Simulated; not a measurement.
## Si: single-point calculation

- system: Si (slab, 4 atoms in the cell)
- method: DFT LDA, scalar-relativistic, plane waves, PAW, PAW set soft_1, no spin polarisation

The structure derives from an entry of the Crystallography Open Database. Figures and captions count atoms from 1; the log counts them from 0 in places.

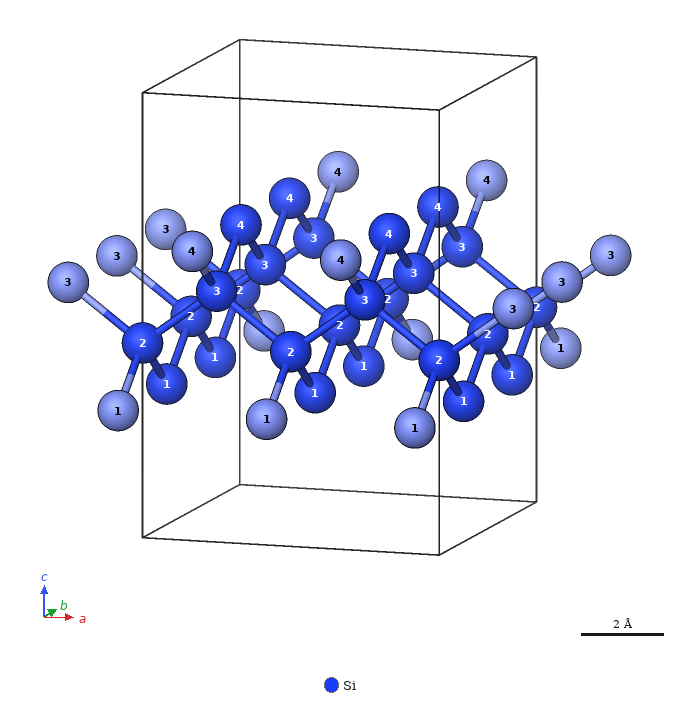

Fig. 1: The structure (ball-and-stick view of the 2 × 2 repeat of the cell, with the vacuum cut short, seen slightly off an axis; neighbours outside the cell are drawn fainter; atoms are numbered from 1 in the order of the input). An atom can appear more than once, as a periodic image.

## The input
```yaml
crystal:
  lattice:
    - [3.8195065206, 0.0, 0.0]
    - [0.0, 3.8195065206, 0.0]
    - [0.0, 0.0, 21.064525245]
  atoms:
    - { symbol: Si, position: [0.0, 0.5, 0.1898927203] }
    - { symbol: Si, position: [0.0, 0.0, 0.254000478] }
    - { symbol: Si, position: [0.5, 0.0, 0.3202822601] }
    - { symbol: Si, position: [0.5, 0.5, 0.3828486591] }
basis:
  ecutwfc: 420
kpoints:
  mp_grid: { grid: [7, 7, 1] }
hamiltonian:
  xc: lda
  pseudopotentials: { kind: paw, paw: { folder: soft_1 } }
scf:
  occupations: { method: gaussian, width: 0.05 }
output:
  forces: true
  eigenvalues: true
efield:
  axis: 3
  dipole_correction: true
  ramp_width: 0.04
```

Machine: 1 thread of Arm Neoverse V1, 24 GiB of memory available, shared host.

Run as:
```bash
dft run input.yaml --threads 1 --pin off --max-ram 3072MiB --backend cpu --events-out ev --progress --plain --runs-dir out
```

## Output
```
Warning: [file] the record states the generating functional pbe (its physics header spells it `PBE`), which answers neither for hamiltonian.xc's functional nor for the lda family's — results may be inconsistent (PPs are generated against a specific XC)
Engine: dft, aarch64-unknown-linux-gnu
Pseudopotentials: kind: paw
Pseudopotential: Si, paw, valence charge 4, recommended cutoff 420 eV (normal), [file]
Functional definition: SPW92
  exchange = slater_x
  correlation = pw_c
Crystal: 4 atoms, lattice volume = 307.303 Å³
Basis set: ecut = 420 eV, 5999 PW (Γ)
Bands: 12, of which v1, the nominal top of the filled ones, is band 8 counted from 1 (7 counted from 0)
Symmetry: 4 space group operations
Space group: Pmm2 (ITA 25), of the structure as read, at distance tolerance 6.7e-5 Å
k-points: 16 of 49
Non-local potential: Si, projectors of the file, l = 0: 2, l = 1: 2, l = 2: 1
PAW form: soft (Blöchl's): semilocal exchange-correlation on the pseudo side does not see the compensation charge
PAW frozen core: Si, regenerated for the run's functional, and the local potential with it (the file was generated under x = pbe(κ = 0.804, μ = 0.2195149727645171), c = pbe(β = 0.06672455060314922))
PAW one-centre angular grid: Si, 110 points (default); XC on 64 Gauss nodes
Initial density: superposition of atomic densities (neutral atoms: chi_scale 0, normalization atom)
Initial wavefunctions: pseudopotential atomic-orbital guess
Functional: x = slater, c = lda
SCF iter   1: F=—  HF=-2431.238759 eV  |F-HF|=—  |Δ(HF+E_count)|=         —  Δρ=2.11e-2  dr2=2.46e0  ethr=3.10e-3  p=-0.000 e·Å  D=-3.48e-9 V/Å  ΔV_dip=0.00 eV  dr2_dipole=1.49e-4  V_vac-E_F(+/−)=6.48/6.48 eV  ⟨swp⟩=10.9  Hψ=1926  notcnv=0
efield: sawtooth ramp at fractional position 0.7664 (placed from the atoms, in the widest stretch of the axis that holds none; the zero of the levels goes with the place), width 0.0400; the density the first Hamiltonian is built on has a dipole p = -0.000 e·Å; the dipole correction subtracts the counter field D = -3.48e-9 V/Å, which shifts the + side's vacuum level by +0.00 eV against the − side's; the planar-averaged density in the ramp window peaks in size at 2.1e-8 e/Å³
preconditioner: auto → LDOS  [metal: Δε(μ)=0.015 eV  Ē_g=6.811 eV  σ=0.050 eV  W_gap=0.17  n_scr=14 (ndim 8)  ℏωp=8.5 eV  f_vac=0.584  D(μ)=5.67/eV (n_scr^D=32)  β→1.0]
SCF iter   2: F=—  HF=-2430.688541 eV  |F-HF|=—  |Δ(HF+E_count)|=   5.50e-1  Δρ=6.83e-3  dr2=6.43e-1  ethr=3.10e-3  p=-0.001 e·Å  D=-8.26e-4 V/Å  ΔV_dip=0.02 eV  dr2_dipole=3.98e-5  V_vac-E_F(+/−)=6.06/6.04 eV  ⟨swp⟩=3.1  Hψ=568  notcnv=0  defer=2
SCF iter   3: F=—  HF=-2430.604881 eV  |F-HF|=—  |Δ(HF+E_count)|=   8.37e-2  Δρ=3.64e-3  dr2=1.37e-1  ethr=3.10e-3  p=-0.001 e·Å  D=-5.02e-4 V/Å  ΔV_dip=0.01 eV  dr2_dipole=2.71e-6  V_vac-E_F(+/−)=5.82/5.81 eV  ⟨swp⟩=3.2  Hψ=329  notcnv=0  defer=2
SCF iter   4: F=—  HF=-2430.579071 eV  |F-HF|=—  |Δ(HF+E_count)|=   2.58e-2  Δρ=1.53e-3  dr2=2.96e-2  ethr=8.59e-4  p=0.000 e·Å  D=3.18e-5 V/Å  ΔV_dip=-0.00 eV  dr2_dipole=2.51e-5  V_vac-E_F(+/−)=5.60/5.61 eV  ⟨swp⟩=3.6  Hψ=446  notcnv=0  defer=2
SCF iter   5: F=—  HF=-2430.572992 eV  |F-HF|=—  |Δ(HF+E_count)|=   6.08e-3  Δρ=3.49e-4  dr2=9.56e-4  ethr=1.85e-4  p=0.001 e·Å  D=4.23e-4 V/Å  ΔV_dip=-0.01 eV  dr2_dipole=5.74e-6  V_vac-E_F(+/−)=5.53/5.54 eV  ⟨swp⟩=3.3  Hψ=375  notcnv=0  defer=2
SCF iter   6: F=—  HF=-2430.572886 eV  |F-HF|=—  |Δ(HF+E_count)|=   1.05e-4  Δρ=9.59e-5  dr2=6.67e-5  ethr=5.98e-6  p=0.001 e·Å  D=7.48e-4 V/Å  ΔV_dip=-0.02 eV  dr2_dipole=2.00e-6  V_vac-E_F(+/−)=5.51/5.52 eV  ⟨swp⟩=2.3  Hψ=314  notcnv=0  defer=2
SCF iter   7: F=—  HF=-2430.572848 eV  |F-HF|=—  |Δ(HF+E_count)|=   3.81e-5  Δρ=2.00e-5  dr2=1.68e-6  ethr=4.17e-7  p=0.002 e·Å  D=8.84e-4 V/Å  ΔV_dip=-0.02 eV  dr2_dipole=1.96e-7  V_vac-E_F(+/−)=5.51/5.52 eV  ⟨swp⟩=2.5  Hψ=316  notcnv=0  defer=2
SCF iter   8: F=—  HF=-2430.572849 eV  |F-HF|=—  |Δ(HF+E_count)|=   5.16e-7  Δρ=4.70e-6  dr2=1.98e-7  ethr=1.05e-8  p=0.002 e·Å  D=9.25e-4 V/Å  ΔV_dip=-0.02 eV  dr2_dipole=3.31e-8  V_vac-E_F(+/−)=5.51/5.53 eV  ⟨swp⟩=2.6  Hψ=318  notcnv=0  defer=2
SCF iter   9: F=-2430.572849 eV  HF=-2430.572849 eV  |F-HF|=1.10e-8  |Δ(HF+E_count)|=   6.18e-8  Δρ=1.89e-6  dr2=2.63e-8  ethr=6.25e-10  p=0.002 e·Å  D=9.41e-4 V/Å  ΔV_dip=-0.02 eV  dr2_dipole=4.02e-9  V_vac-E_F(+/−)=5.51/5.53 eV  ⟨swp⟩=8.6  Hψ=1190  notcnv=0
SCF 1 converged in 9 iterations: F = -2430.572849 eV  dr2 = 2.63e-8
  greatest PAW one-centre occupation: 0.697 electrons in one spin orbital (limit 2), on the Si atom at site 0 (counted from 0), in its partial waves of l = 0
SCF converged after 9 iterations
Free energy (F): -2430.572849 eV
Harris-Foulkes:  -2430.572849 eV  (|F-HF|=1.10e-8)
Internal energy: -2430.567229 eV  (E = F + TS)
E sigma→0 (E₀):  -2430.570039 eV
Entropy (-TS):   -0.005620 eV (-1.405 meV/atom)
Fermi energy:    -2.540813 eV
Dipole field:    D = 0.001010 V/Å  (p = 0.001714 e·Å, saw-weighted, corrected)
Work function:   Φ+ = 5.5054 eV   Φ− = 5.5266 eV
Levels:          The Fermi level and band energies are counted from a zero that moves with the ramp; work functions are not
--- Per-component energies (eV) ---
  E_band       = -108.164250
  E_kinetic    = 154.228852
  E_local      = -3119.680383  (includes V_loc(G=0)·N_el)
  E_nonlocal   = 95.492539
  E_hartree    = 1477.007070
  E_xc         = -219.189332
  E_vxc        = -185.665285  (∫ρ·V_xc dr)
  E_paw        = -1938.238315  (= ΣΔE_a)
  E_vpaw       = -6.556318  (= ΣTr[D̂ρ^β])
  E_aug_tail   = 0.000160  (compensation charges beyond the density's cutoff)
  E_efield     = 0.000001  (sawtooth field / dipole correction)
  E_vefield    = -0.000129  (∫n·V_field dr)
  E_ewald      = 1119.474855
  E_core_change = 0.337323  (= ΣΔE_core)
  E_smearing   = -0.005620  (= −TS)
  E_closure    = -0.000000  (closes the sum)
  Σ components = -2430.572849   (vs F -2430.572849, Δ=0.00e0)
--- Forces (eV/Å), atoms counted from 1 ---
  atom   1  Si     0.00000000     0.00000000     0.18743163
  atom   2  Si     0.00000000     0.00000000    -0.12330544
  atom   3  Si     0.00000000     0.00000000    -0.07273316
  atom   4  Si     0.00000000     0.00000000     0.00867239
  max |Σ_I F_I| component: 6.54e-5 eV/Å
--- Band table (eV; the first three rows and the last of 16) ---
  k-point 0: bands = ["-13.4295", "-11.2330", "-7.8843", "-4.4287", "-4.2057", "-4.0698", "-3.0110", "-2.1014", "-1.1258", "-0.7345", "-0.5427", "0.4839"]
  k-point 1: bands = ["-13.2570", "-11.0424", "-8.0541", "-5.2158", "-4.7693", "-4.0844", "-3.3499", "-2.0254", "-0.9598", "-0.4351", "0.5174", "0.7797"]
  k-point 2: bands = ["-12.7645", "-10.4787", "-8.8643", "-6.4784", "-5.5898", "-3.7652", "-3.0350", "-2.7988", "-0.4826", "-0.0498", "0.3350", "1.0856"]
  k-point 15: bands = ["-10.6443", "-9.8083", "-8.9974", "-8.5786", "-5.6828", "-5.3025", "-3.5608", "-3.4930", "-2.6143", "-2.1790", "0.1514", "0.7586"]
```

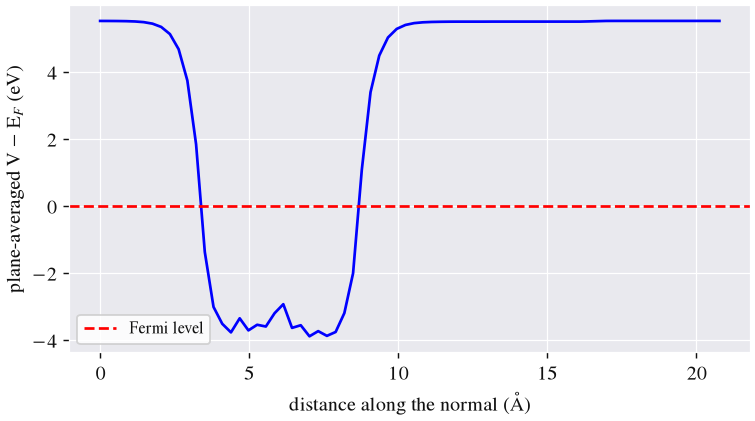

Fig. 2: Plane average of the electrostatic potential energy of an electron across the cell, from the Fermi level. The vacuum level lies 5.51 eV above the Fermi level on the upper side and 5.53 eV on the lower.

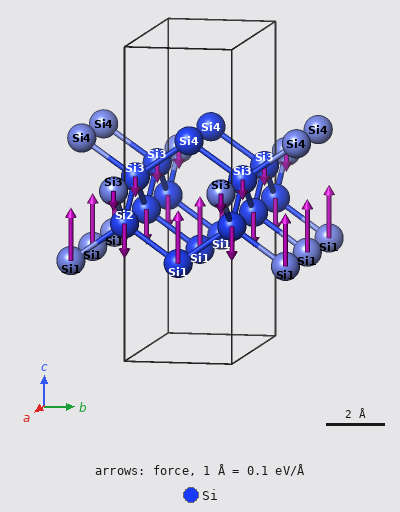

Fig. 3: Forces on the atoms as pink arrows (ball-and-stick view of the 2 × 1 repeat of the cell, with the vacuum cut short, seen slightly off an axis; neighbours outside the cell are drawn fainter; atoms are numbered from 1 in the order of the input); the smallest are left out. The largest act on Si1 (0.19 eV/Å); Si2 (0.12 eV/Å); Si3 (0.07 eV/Å). The geometry is not a stationary point of this energy.

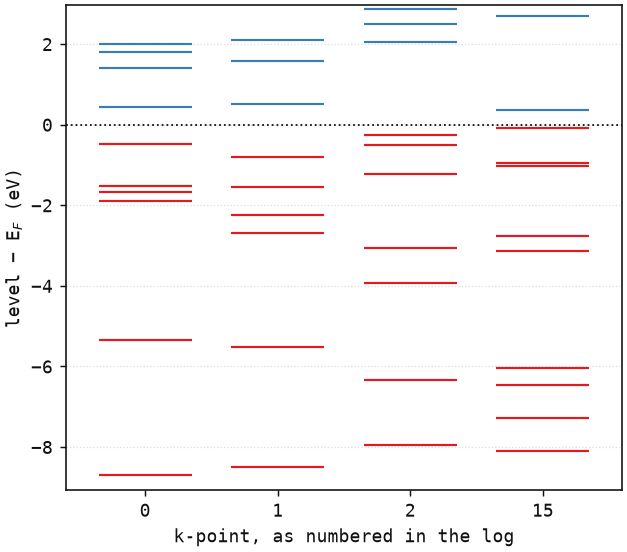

Fig. 4: Kohn–Sham levels near the Fermi level (dotted) at the few k-points that the log prints; levels within 0.02 eV of each other stand side by side. The system is metallic on the full mesh.

## Results in brief

| quantity | value |
| --- | --- |
| outcome | converged |
| electrons treated | 16 |
| free energy | −2430.5728 eV |
| work function, top face | 5.51 eV |
| work function, bottom face | 5.53 eV |
| Fermi energy | −2.541 eV |
| gap on the k-point mesh | none (metallic) |
| work function (upper face) | 5.51 eV |
| largest force (length of the vector) | 0.187 eV/Å |
| wall time | 5.9 s |
| peak memory | 0.34 GiB |

## Remarks

Warnings of the run: the PAW datasets were made with another functional.
